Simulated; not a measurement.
# Charge states of Sc_Si in SiC

Sc on a Si site (Sc_Si) in SiC (P6₃mc), in a supercell of 108 atoms, by r²SCAN. Formation energies are given with chemical potentials of the pure elements. For Si that is the Si-rich limit. Other conditions shift all charge states alike, by an amount that depends on the compounds of Sc too. The solid line is the lowest formation energy, dotted lines continue each charge state, and the slope is the charge.

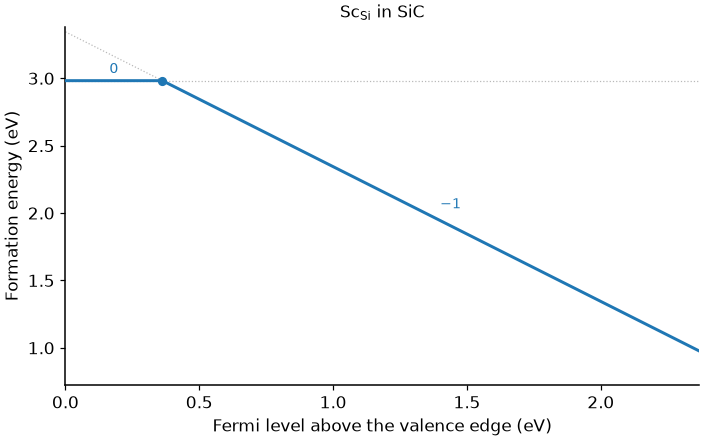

From the valence edge to the conduction edge the lowest charge state goes 0 → −1. The transition level is ε(0/−1) = 0.36 eV above the valence edge.

| charge state | formation energy at the valence edge (eV) | at the conduction edge (eV) |
| --- | --- | --- |
| 0 | 2.98 | 2.98 |
| −1 | 3.34 | 0.98 |

Charge states from +1 to −1 were run. In charge state +1 carriers would sit in a band of the host, so it is left out. Charged states carry corrections for the periodic images and the potential's zero, of up to 0.07 eV. The gap is 2.37 eV in r²SCAN, as a rule still less than the measured one. The chemical potential of Sc is that of the pure element; where a compound with the host's elements holds it more firmly, the true limit is lower, which raises all these energies alike and leaves the levels alone.

Values given without a source come from calculations.

Wall times in the study that this comes from, which may hold more runs than are used here, all on 4 threads of Arm Neoverse V1, shared host:

| run | level | formula | atoms | charge | k-mesh | cutoff | runs | wall time |
| --- | --- | --- | --- | --- | --- | --- | --- | --- |
| relaxation of atoms | r2SCAN | ScSi53C54 | 108 | -1 | 1×1×1 | 500 eV | 1 | 3.1 min |
| relaxation of atoms | r2SCAN, spin-polarised | ScSi53C54 | 108 | -1 | 1×1×1 | 500 eV | 1 | 12 min |
| relaxation of atoms | r2SCAN, spin-polarised | ScSi53C54 | 108 | 0 | 1×1×1 | 500 eV | 1 | 15 min |
| relaxation of atoms | r2SCAN | ScSi53C54 | 108 | +1 | 1×1×1 | 500 eV | 1 | 6.2 min |
| relaxation of atoms | r2SCAN, spin-polarised | ScSi53C54 | 108 | +1 | 1×1×1 | 500 eV | 1 | 16 min |
| relaxation of atoms and bands | r2SCAN | SiC | 12 | 0 | 3×3×1 | 500 eV | 1 | 67 s |
| SCF, from a saved state | r2SCAN | ScSi53C54 | 108 | -1 | 2×2×2 | 500 eV | 1 | 3.8 min |
| SCF, from a saved state | r2SCAN, spin-polarised | ScSi53C54 | 108 | 0 | 2×2×2 | 500 eV | 4 | 9.5 to 11 min each |
| SCF and fields at the nuclei, from a saved state | r2SCAN, spin-polarised | ScSi53C54 | 108 | -1 | 2×2×2 | 500 eV | 1 | 10 min |
| SCF and fields at the nuclei, from a saved state | r2SCAN, spin-polarised | ScSi53C54 | 108 | 0 | 2×2×2 | 500 eV | 1 | 8.6 min |
| SCF, from a saved state | r2SCAN | ScSi53C54 | 108 | +1 | 2×2×2 | 500 eV | 1 | 4.1 min |
| SCF and fields at the nuclei, from a saved state | r2SCAN, spin-polarised | ScSi53C54 | 108 | +1 | 2×2×2 | 500 eV | 1 | 11 min |
| SCF and bands | r2SCAN | SiC | 12 | 0 | 6×6×2 | 500 eV | 1 | 65 s |
| place-levels (post-processing) | r2SCAN | ScSi53C54 | 108 | 0 | – | – | 1 | 0.83 s |

Each time is that of one step. Some steps read the files of earlier runs, which need not all be listed here.
